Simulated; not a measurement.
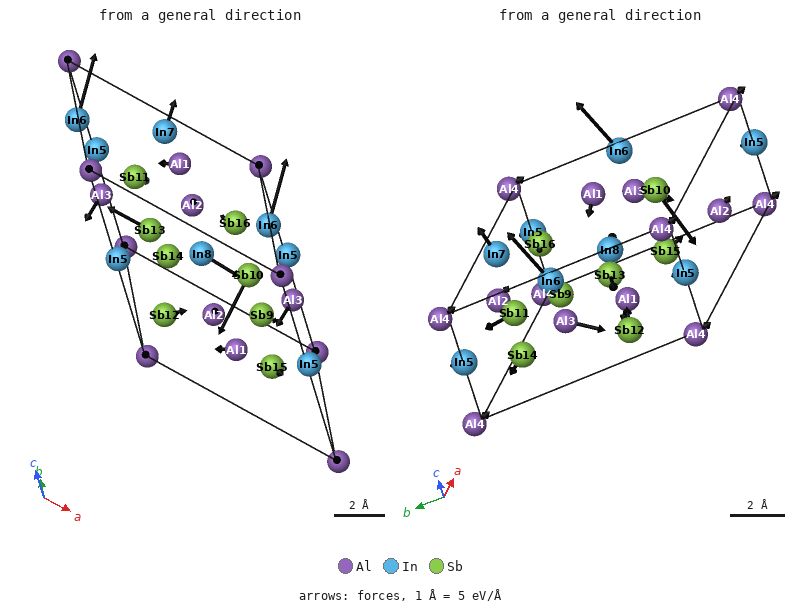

An orthographic spheres-only view of the structure, from two general directions. Thin lines show the simulation cell, with boundary atoms drawn in all their periodic places. The arrows are the computed forces on the atoms.

System: AlInSb2. Method: DFT PBEsol, scalar-relativistic, plane waves, PAW; a 420 eV plane-wave basis, a 4×4×4 mesh of k-points, Gaussian smearing of 0.05 eV, no spin polarisation.

### Could this be the end point of a relaxation?

No. The atoms still feel forces of up to about 12 eV/Å, far above a usual threshold of 0.01 to 0.03 eV/Å.

Starting structure: a structure listed in the Materials Project. The cell was then strained or its atoms displaced on purpose. It went into a calculation with the program.

Time and hardware: the PBEsol single point behind this (16 atoms in its input) took 78 s (wall time) on 2 threads of Intel Xeon 6975P-C (Granite Rapids), with a peak memory of 1.8 GiB. The host was shared, and the program was a development build.
